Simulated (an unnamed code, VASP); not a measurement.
**Cross-check of CaSe between VASP and the unnamed code**

Wanted: the spread between two codes on one cell, functional and k mesh. The cell comes out of the VASP series on this material, whose earlier steps may have relaxed, scaled or displaced it; both programs get it as it stands.

Method: plane waves, with VASP 6.6.1 beside it; relaxation of cell and atoms at PBEsol, in the unnamed code.

## 1. The structure

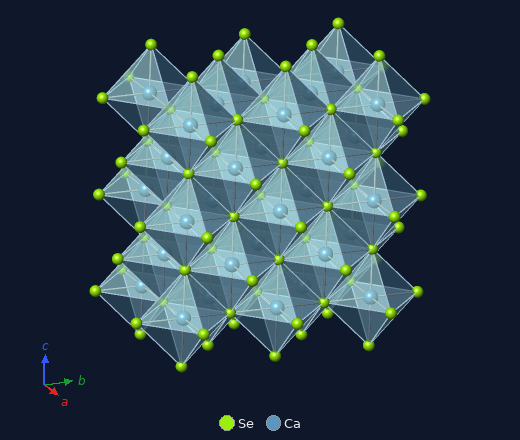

Start, viewed slightly off an axis; selenium green, calcium blue. 1×2×2 cells are drawn. This picture shows the conventional cell, with its axes. Some periodic images of atoms are drawn too.

## 2. The unnamed code: relaxation of cell and atoms, PBEsol

The unnamed code runs on its default PAW (the set named soft_2) files.

The relaxed volume is the usual yardstick between codes: its relative difference is about their pressure difference at one cell divided by the bulk modulus.

The input, input.yaml:

```yaml
crystal:
  lattice:
    - [0.0, 2.9379603428, 2.9379603428]
    - [2.9379603428, 0.0, 2.9379603428]
    - [2.9379603428, 2.9379603428, 0.0]
  atoms:
    - { symbol: Se, position: [0.5, 0.5, 0.5] }
    - { symbol: Ca, position: [0.0, 0.0, 0.0] }
hamiltonian:
  xc: pbesol
  pseudopotentials: { kind: paw }
kpoints:
  mp_grid: { grid: [6, 6, 6] }
scf:
  occupations: { method: gaussian, width: 0.03 }
relax:
  f_tol: 0.01
  max_steps: 60
  cell: { stress_tol: 0.05 }
output:
  forces: true
  stress: true
  write_density: true
  write_potential: true
  elf: true
  volumetric_format: npy
```

Command:

```sh
$ dft run input.yaml --threads 4 --pin off --max-ram 9216MiB --backend cpu --events-out ev --progress --plain --runs-dir out
```

Numbers of over 12 decimals in the logs are rounded to 6 here.

The program printed:

```text
Engine: dft, aarch64-unknown-linux-gnu
Pseudopotentials: kind: paw
Pseudopotential: Se, paw, valence charge 16, recommended cutoff 420 eV (normal), Se.paw
Pseudopotential: Ca, paw, valence charge 10, recommended cutoff 420 eV (normal), Ca.paw
Functional definition: PBEsol
  exchange = pbesol_x
  correlation = pbesol_c
Crystal: 2 atoms, lattice volume = 50.719 Å³
Basis set: ecut = 420 eV, 965 PW (Γ), exchange–correlation on 60×60×60 points (8 copies of the dense FFT grid, shifted against one another)
Bands: 17, of which v1, the nominal top of the filled ones, is band 13 counted from 1 (12 counted from 0)
Symmetry: 48 space group operations
Space group: Fm-3m (ITA 225), of the structure as read, at distance tolerance 3.7e-5 Å
k-points: 16 of 216
Non-local potential: Se, projectors of the file, l = 0: 2, l = 1: 2, l = 2: 3, l = 3: 1
Non-local potential: Ca, projectors of the file, l = 0: 3, l = 1: 2, l = 2: 2
PAW form: soft (Blöchl's): semilocal exchange-correlation on the pseudo side does not see the compensation charge
PAW frozen core: Se, regenerated for the run's functional, and the local potential with it (the file was generated under x = pbe(κ = 0.804, μ = 0.219515), c = pbe(β = 0.066725))
PAW frozen core: Ca, regenerated for the run's functional, and the local potential with it (the file was generated under x = pbe(κ = 0.804, μ = 0.219515), c = pbe(β = 0.066725))
PAW one-centre angular grid: Se, 590 points (default); XC on 64 Gauss nodes
PAW one-centre angular grid: Ca, 110 points (default); XC on 64 Gauss nodes
Initial density: superposition of atomic densities (neutral atoms: chi_scale 0, normalization atom), corrected by the library's trained network
Initial wavefunctions: pseudopotential atomic-orbital guess
Functional: x = pbesol(κ = 0.804, μ = 0.123457), c = pbesol(β = 0.046)
SCF iter   1: F=—  HF=-7222.040629 eV  |F-HF|=—  |Δ(HF+E_count)|=         —  Δρ=2.78e-3  dr2=5.13e-3  ethr=1.77e-3  ⟨swp⟩=6.8  Hψ=1557  notcnv=0
preconditioner: auto → none  [insulator: Δε(μ)=1.850 eV  Ē_g=8.951 eV  σ=0.030 eV  W_gap=1.00  n_scr=14 (ndim 8)  ℏωp=14.7 eV  f_vac=0.000  D(μ)=0.00/eV (n_scr^D=0)  ε∞_Penn≈3.7]
SCF iter   2: F=—  HF=-7222.038767 eV  |F-HF|=—  |Δ(HF+E_count)|=   1.86e-3  Δρ=1.01e-3  dr2=3.39e-4  ethr=1.97e-5  ⟨swp⟩=2.6  Hψ=617  notcnv=0
SCF iter   3: F=—  HF=-7222.038794 eV  |F-HF|=—  |Δ(HF+E_count)|=   2.71e-5  Δρ=3.54e-4  dr2=3.56e-5  ethr=1.30e-6  ⟨swp⟩=2.3  Hψ=411  notcnv=0
SCF iter   4: F=—  HF=-7222.038807 eV  |F-HF|=—  |Δ(HF+E_count)|=   1.24e-5  Δρ=7.34e-5  dr2=1.90e-6  ethr=1.37e-7  ⟨swp⟩=2.0  Hψ=322  notcnv=0
SCF iter   5: F=—  HF=-7222.038807 eV  |F-HF|=—  |Δ(HF+E_count)|=   7.93e-8  Δρ=1.15e-5  dr2=1.18e-7  ethr=7.32e-9  ⟨swp⟩=2.0  Hψ=476  notcnv=0
SCF iter   6: F=-7222.038807 eV  HF=-7222.038807 eV  |F-HF|=2.87e-10  |Δ(HF+E_count)|=   3.26e-8  Δρ=2.83e-6  dr2=2.47e-9  ethr=3.85e-10  ⟨swp⟩=7.1  Hψ=1405  notcnv=0
SCF 1 converged in 6 iterations: F = -7222.038807 eV  dr2 = 2.47e-9
  greatest PAW one-centre occupation: 1.000 electrons in one spin orbital (limit 2), on the Se atom at site 0 (counted from 0), in its partial waves of l = 2
relax step   1: F+E_penalty+E_count = -7222.03880655 eV  Δ(F+E_penalty+E_count) = +0.000e0 eV  max|allowed force component| = 1.381e-29 eV/Å  Δτ_max = 0.0000 Å  P = -0.187 GPa  Ω = 50.719 Å³  (6 SCF iters, dr2 threshold 1.00e-7 eV, accepted)
[...]
relax step   2: F+E_penalty+E_count = -7222.03890686 eV  Δ(F+E_penalty+E_count) = -1.003e-4 eV  max|allowed force component| = 2.892e-30 eV/Å  Δτ_max = 0.0000 Å  P = +0.077 GPa  Ω = 50.461 Å³  energy of the carried Pulay correction = +1.055e-5 eV  (4 SCF iters, dr2 threshold 8.77e-8 eV, accepted)
[...]
relax step   3: F+E_penalty+E_count = -7222.03892162 eV  Δ(F+E_penalty+E_count) = -1.475e-5 eV  max|allowed force component| = 5.654e-30 eV/Å  Δτ_max = 0.0000 Å  P = -0.000 GPa  Ω = 50.536 Å³  energy of the carried Pulay correction = +7.487e-6 eV  (4 SCF iters, dr2 threshold 1.48e-8 eV, accepted)
[...]
relax step   4: F+E_penalty+E_count = -7222.03890985 eV  Δ(F+E_penalty+E_count) = +1.176e-5 eV  max|allowed force component| = 6.163e-31 eV/Å  Δτ_max = 0.0000 Å  P = -0.000 GPa  Ω = 50.536 Å³  stress off target by 3.63e-4 GPa  SCF on the basis re-selected at this cell (its energy is not comparable with the rows above)  (4 SCF iters)
basis re-selected at this cell: Δ(F+E_penalty+E_count) = +1.176e-5 eV, ΔP = +0.000 GPa vs the last step (what re-selecting the basis moved, of the pressure what is left beyond the Pulay correction that the steps carried, after the strain that the cell walked since its last selection, with what the two solves' SCF thresholds leave and, on support functions, any second-order correction that the steps lacked; it is no m [...]
SCF converged after 4 iterations
Free energy (F): -7222.038910 eV
Harris-Foulkes:  -7222.038910 eV  (|F-HF|=1.82e-12)
Internal energy: -7222.038910 eV  (E = F + TS)
E sigma→0 (E₀):  -7222.038910 eV
Fermi energy:    8.185698 eV
--- Per-component energies (eV) ---
  E_band       = -506.438743
  E_kinetic    = 398.677704
  E_local      = -3175.882185  (includes V_loc(G=0)·N_el)
  E_nonlocal   = -529.170465
  E_hartree    = 1458.127615
  E_xc         = -240.758933
  E_vxc        = -270.547386  (∫ρ·V_xc dr)
  E_paw        = -2703.985520  (= ΣΔE_a)
  E_vpaw       = 154.228993  (= ΣTr[D̂ρ^β])
  E_aug_tail   = -0.000613  (compensation charges beyond the density's cutoff)
  E_ewald      = -2430.173758
  E_core_change = 1.127245  (= ΣΔE_core)
  E_smearing   = -0.000000  (= −TS)
  E_closure    = -0.000000  (closes the sum)
  Σ components = -7222.038910   (vs F -7222.038910, Δ=0.00e0)
--- Forces (eV/Å), atoms counted from 1 ---
  atom   1  Se     0.00000000    -0.00000000     0.00000000
  atom   2  Ca    -0.00000000     0.00000000    -0.00000000
  max |Σ_I F_I| component: 1.04e-30 eV/Å
--- Stress (GPa, compression-positive) ---
       -0.000363      -0.000000      -0.000000
       -0.000000      -0.000363      -0.000000
       -0.000000      -0.000000      -0.000363
  P = ⅓ Tr σ = -0.0004 GPa (-0.004 kbar)
--- Band table (eV; the first three rows and the last of 16) ---
  k-point 0: bands = [... 9 lower, -4.6619, 7.2462, 7.2462, 7.2462, 10.5583, 10.8915, 10.8915, 10.8915]
  k-point 1: bands = [... 9 lower, -4.4902, 6.0060, 6.8340, 6.8340, 10.8103, 11.2648, 11.2648, 12.0729]
  k-point 2: bands = [... 9 lower, -4.1176, 4.4527, 6.2306, 6.2306, 11.1106, 12.1268, 12.1268, 13.3807]
  k-point 15: bands = [... 9 lower, -3.9771, 4.8721, 5.5967, 5.6717, 10.4836, 12.4520, 12.6175, 13.1330]
--- Relaxed structure (3 steps of the walk, 3 accepted, 1 SCFs on fresh bases) ---
  F+E_penalty+E_count = -7222.03890985 eV   max|allowed force component| = 6.163e-31 eV/Å   (the final SCF, on the basis selected at the relaxed cell)
  cell:  # Å, volume = 50.5356 Å³
    - [0, 2.934422, 2.934422]
    - [2.934422, 0, 2.934422]
    - [2.934422, 2.934422, 0]
  atoms:
    - { symbol: Se, position: [0.5, 0.5, 0.5] }
    - { symbol: Ca, position: [0, 0, 0] }
```

It took 1.4 s on 4 threads of Arm Neoverse V1, shared host; peak memory 0.33 GiB.

## 3. VASP: relaxation of cell and atoms, PBEsol

The same cell, functional, mesh and smearing now go to VASP, with its own data sets and cutoff.

Lines of VASP's logs that name or quote its potential files are left out.

The input, INCAR:

```
SYSTEM = CaSe
PREC = Accurate
ENCUT = 450
EDIFF = 1E-06
NELM = 100
ISMEAR = 0
SIGMA = 0.03
LREAL = .FALSE.
ALGO = Normal
GGA = PS
NBANDS = 14
LORBIT = 11
LWAVE = .FALSE.
LCHARG = .FALSE.
KPAR = 4
IBRION = 2
NSW = 50
ISIF = 3
EDIFFG = -0.006
```

The input, POSCAR:

```
CaSe
1.0
    0.0000000000      2.9379603428      2.9379603428
    2.9379603428      0.0000000000      2.9379603428
    2.9379603428      2.9379603428      0.0000000000
Se Ca
1 1
Direct
    0.5000000000      0.5000000000      0.5000000000
    0.0000000000      0.0000000000      0.0000000000
```

The input, KPOINTS:

```
Automatic mesh
0
Gamma
6 6 6
0 0 0
```

The projector-augmented-wave data sets are Se and Ca_sv (PBE family, release 64).

Command:

```sh
$ mpirun -np 4 vasp_std
```

The program printed:

```text
[banner, memory and clock lines left out]
running    4 mpi-ranks, on    1 nodes
 distrk:  each k-point on    1 cores,    4 groups
 distr:  one band on    1 cores,    1 groups

 POSCAR found type information on POSCAR SeCa
 POSCAR found :  2 types and       2 ions
|                                                                             |
|               ----> ADVICE to this user running VASP <----                  |
|                                                                             |
|     You enforced a specific xc type in the INCAR file but a different       |
|     [... a line on the potential file left out ...]
|     I HOPE YOU KNOW WHAT YOU ARE DOING!                                     |
|                                                                             |

 LDA part: xc-table for (Slater+PW92), standard interpolation
 POSCAR, INCAR and KPOINTS ok, starting setup
 FFT: planning ... GRIDC
 FFT: planning ... GRID_SOFT
 FFT: planning ... GRID
 WAVECAR not read
 entering main loop
       N       E                     dE             d eps       ncg     rms          rms(c)
DAV:   1     0.977122429883E+02    0.97712E+02   -0.69539E+03   448   0.938E+02
DAV:   2    -0.592463403190E+01   -0.10364E+03   -0.98813E+02   550   0.242E+02
DAV:   3    -0.100358482129E+02   -0.41112E+01   -0.40710E+01   628   0.463E+01
DAV:   4    -0.102196594147E+02   -0.18381E+00   -0.18372E+00   616   0.855E+00
DAV:   5    -0.102210680174E+02   -0.14086E-02   -0.14086E-02   582   0.860E-01    0.428E+00
DAV:   6    -0.100875665257E+02    0.13350E+00   -0.19613E-01   532   0.239E+00    0.252E+00
DAV:   7    -0.100712478823E+02    0.16319E-01   -0.89849E-02   614   0.199E+00    0.712E-01
DAV:   8    -0.100717686205E+02   -0.52074E-03   -0.85797E-03   520   0.770E-01    0.768E-02
DAV:   9    -0.100718576146E+02   -0.88994E-04   -0.50771E-04   574   0.224E-01    0.527E-02
DAV:  10    -0.100718942268E+02   -0.36612E-04   -0.76176E-05   534   0.581E-02    0.150E-02
DAV:  11    -0.100718967801E+02   -0.25534E-05   -0.29272E-05   532   0.542E-02    0.555E-03
DAV:  12    -0.100718963799E+02    0.40026E-06   -0.14483E-06   436   0.985E-03
   1 F= -.10071896E+02 E0= -.10071896E+02  d E =-.100719E+02
 curvature:   0.00 expect dE= 0.000E+00 dE for cont linesearch  0.000E+00
 trial: gam= 0.00000 g(F)=  0.213E-62 g(S)=  0.423E-06 ort = 0.000E+00 (trialstep = 0.100E+01)
 search vector abs. value=  0.423E-06
 reached required accuracy - stopping structural energy minimisation
```

OUTCAR, selected parts (step 3):

```text
ion  position               nearest neighbor table
   1  0.500  0.500  0.500-   2 2.94   2 2.94   2 2.94   2 2.94   2 2.94   2 2.94
   2  0.000  0.000  0.000-   1 2.94   1 2.94   1 2.94   1 2.94   1 2.94   1 2.94

  LATTYP: Found a face centered cubic cell.
 ALAT       =     5.8759206856

 Subroutine GETGRP returns: Found 48 space group operations
 (whereof 48 operations were pure point group operations)

The static configuration has the point symmetry O_h .

 Found     16 irreducible k-points:

   k-points           NKPTS =     16   k-points in BZ     NKDIM =     16   number of bands    NBANDS=     14

   dimension x,y,z NGX =    30 NGY =   30 NGZ =   30
   dimension x,y,z NGXF=    60 NGYF=   60 NGZF=   60

   ENCUT  =  450.0 eV  33.07 Ry    5.75 a.u.   7.19  7.19  7.19*2*pi/ulx,y,z

   NELECT =      16.0000    total number of electrons

 k-points in reciprocal lattice and weights: Automatic mesh
   0.00000000  0.00000000  0.00000000       0.005
   0.16666667  0.00000000  0.00000000       0.037
   0.33333333  0.00000000  0.00000000       0.037
   0.50000000  0.00000000  0.00000000       0.019
   0.16666667  0.16666667  0.00000000       0.028
   0.33333333  0.16666667  0.00000000       0.111
   0.50000000  0.16666667  0.00000000       0.111
  -0.33333333  0.16666667  0.00000000       0.111
  -0.16666667  0.16666667  0.00000000       0.056
[...]
-0.33333333  0.33333333  0.16666667       0.111
  -0.33333333  0.50000000  0.16666667       0.056

 average (electrostatic) potential at core
       1 -53.9807       2 -45.7900

 E-fermi :   2.6609

 k-point     1 :       0.0000    0.0000    0.0000
  band No.  band energies     occupation
    ...
      4     -18.0768      2.00000
      5      -9.4122      2.00000
      6       2.4836      2.00000
      7       2.4836      2.00000
      8       2.4836      2.00000
      9       5.7727      0.00000
     10       6.1210      0.00000
     11       6.1210      0.00000
     12       6.1210      0.00000
     13       6.7434      0.00000
    ...

 k-point     2 :       0.1667    0.0000    0.0000
  band No.  band energies     occupation
    ...
      4     -18.0790      2.00000
      5      -9.2409      2.00000
      6       1.2438      2.00000
      7       2.0712      2.00000
      8       2.0712      2.00000
      9       6.0370      0.00000
     10       6.4939      0.00000
     11       6.4939      0.00000
     12       7.2894      0.00000
     13       7.4702      0.00000
    ...

 k-point     3 :       0.3333    0.0000    0.0000
  band No.  band energies     occupation
    ...
      4     -18.0833      2.00000
      5      -8.8690      2.00000
      6      -0.3070      2.00000
      7       1.4677      2.00000
      8       1.4677      2.00000
      9       6.3387      0.00000
     10       7.3543      0.00000
     11       7.3543      0.00000
     12       8.5996      0.00000
     13       8.9806      0.00000
    ...

  Total        0.0024188      0.0024188      0.0024188     -0.0000000     -0.0000000      0.0000000
  in kB        0.0764072      0.0764072      0.0764072     -0.0000000     -0.0000000      0.0000000
  external PRESSURE =       0.0764072 kB  Pullay stress =       0.0000000 kB

  energy-cutoff  :      450.00
  volume of cell :       50.72
      direct lattice vectors                 reciprocal lattice vectors
     0.000000000  2.937960343  2.937960343    -0.170186096  0.170186096  0.170186096
     2.937960343  0.000000000  2.937960343     0.170186096 -0.170186096  0.170186096
     2.937960343  2.937960343  0.000000000     0.170186096  0.170186096 -0.170186096

 POSITION                                       TOTAL-FORCE (eV/Angst)
 -----------------------------------------------------------------------------------
      2.93796      2.93796      2.93796        -0.000000      0.000000      0.000000
      0.00000      0.00000      0.00000         0.000000      0.000000     -0.000000
 -----------------------------------------------------------------------------------
    total drift:                               -0.000000      0.000000      0.000000

  FREE ENERGIE OF THE ION-ELECTRON SYSTEM (eV)
  ---------------------------------------------------
  free  energy   TOTEN  =       -10.0718963799 eV

  energy  without entropy=      -10.0718963799  energy(sigma->0) =      -10.07189638

 reached required accuracy - stopping structural energy minimisation

 total charge
# of ion       s       p       d       tot
------------------------------------------
    1        1.432   2.486   0.006   3.924
    2        2.034   5.852   0.250   8.136
--------------------------------------------------
tot          3.466   8.338   0.255  12.059

[... 3 further parts left out ...]
```

CONTCAR:

```
CaSe
   1.00000000000000
     0.0000000000000000    2.9379603427999998    2.9379603427999998
     2.9379603427999998    0.0000000000000000    2.9379603427999998
     2.9379603427999998    2.9379603427999998    0.0000000000000000
  Se              Ca
     1     1
Direct
     0.5000000000000000    0.5000000000000000    0.5000000000000000
     0.0000000000000000    0.0000000000000000    0.0000000000000000
```

## 4. Comparison

Known differences besides the PAW data sets themselves: both relaxations stop at a tolerance, which leaves soft axes loose, and VASP keeps its plane-wave basis; the data sets hold 26 valence electrons in the unnamed code (default PAW (the set named soft_2) files) and 16 in VASP; the cutoff is 420 eV in the unnamed code and 450 eV in VASP; the unnamed code makes its cores anew for this functional, VASP keeps those of its PBE data sets; VASP leaves aspherical gradient terms in its spheres out (LASPH is not set), the unnamed code keeps them; the unnamed code adds a Pulay correction to the stress that steers its cell, VASP none. Total energies have different zeros and are not compared.

Compared:

```csv
quantity,unnamed code,VASP,difference
volume (Å³),50.54,50.72,-0.36 %
"edge a after relaxation, in the typed setting (Å)",4.150,4.155,-0.12 %
```

The walks stopped with 0.00 GPa left in the unnamed code and 0.01 GPa in VASP; each walk ends within a tolerance, so the volume difference is uncertain by about these residues over the bulk modulus, most in soft cells.

## 5. What came out

| Property | Result |
| --- | --- |
| difference in volume (relaxation of cell and atoms, PBEsol) | -0.36 % |

The difference in volume is -0.36 % (relaxation of cell and atoms, PBEsol), within the 1.2 % picked in this series as the mark of a large difference, as far as the stopping tolerances let one tell. How closely two codes agree says nothing of how well the functional describes the real material.

[Lines on the potential files, build, host, timing and source positions are cut from VASP's logs without a mark.]

[Logs are printed without paths, hosts, clocks, repeated set-up lines and the standing remarks that a program may print on its own settings, such as how far it seeks lower states.]

[Hosts, paths, dates, database ids (printed as entryN), source tags and the programs' standing remarks are cut or masked in the printed files.]
